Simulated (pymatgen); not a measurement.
# X-ray and neutron powder patterns of VInO₄

VInO₄ (space group Cmcm, No. 63), a = 5.765 Å, b = 8.542 Å and c = 6.592 Å. Both patterns were computed from this one structure by kinematic theory, for X-rays of 0.4138 Å and neutrons of 2.0775 Å (nuclear scattering alone). The axis Q = 4π sin θ/λ doesn’t depend on the wavelength, so lines of the same planes stand at the same place.

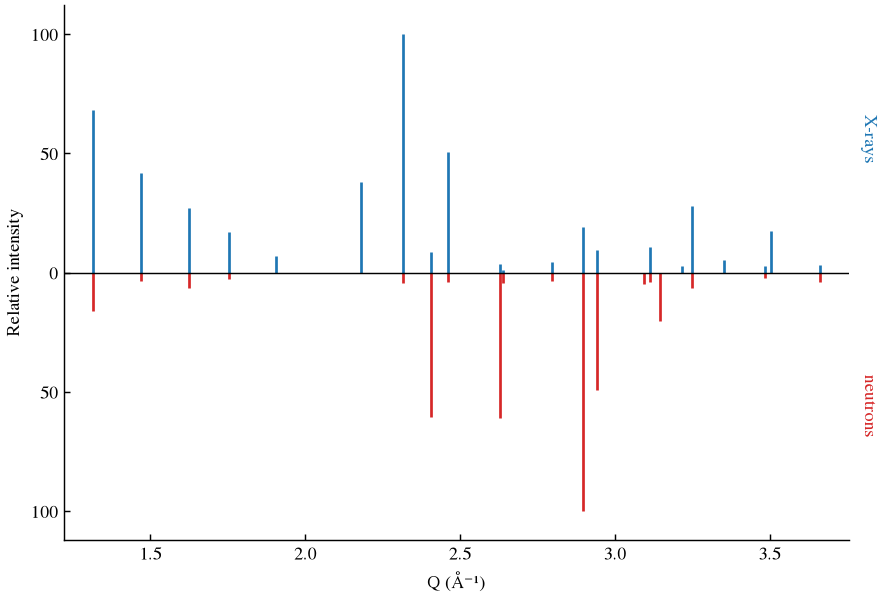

In the range that both cover, (112) (d = 2.713 Å) is the strongest line with X-rays and (202) (d = 2.170 Å) with neutrons. (202) goes from 19 % with X-rays to 100 % with neutrons. (112) goes from 100 % with X-rays to 4 % with neutrons. X-rays scatter from electrons, so In with 49 of them outweighs O with 8, and the atoms' scattering falls off towards high Q. Neutrons scatter from nuclei, without such a fall-off, and with scattering lengths that have nothing to do with the number of electrons: 4.1 fm for In, −0.4 fm for V and 5.8 fm for O. The negative sign of V means a phase opposite to that of the other nuclei. The X-ray pattern was computed with B factors of 1.2 to 1.8 Å², the neutron pattern with the atoms at rest. Both patterns are scaled to their strongest line in the range shown; lines under about 2 % are missing.

Measured cost of the runs behind these results (pymatgen, VInO4), all on 1 thread of Arm Neoverse V2, shared host:

| run | wall time |
| --- | --- |
| X-ray powder pattern | 1.3 s |
| neutron powder pattern | 1.4 s |
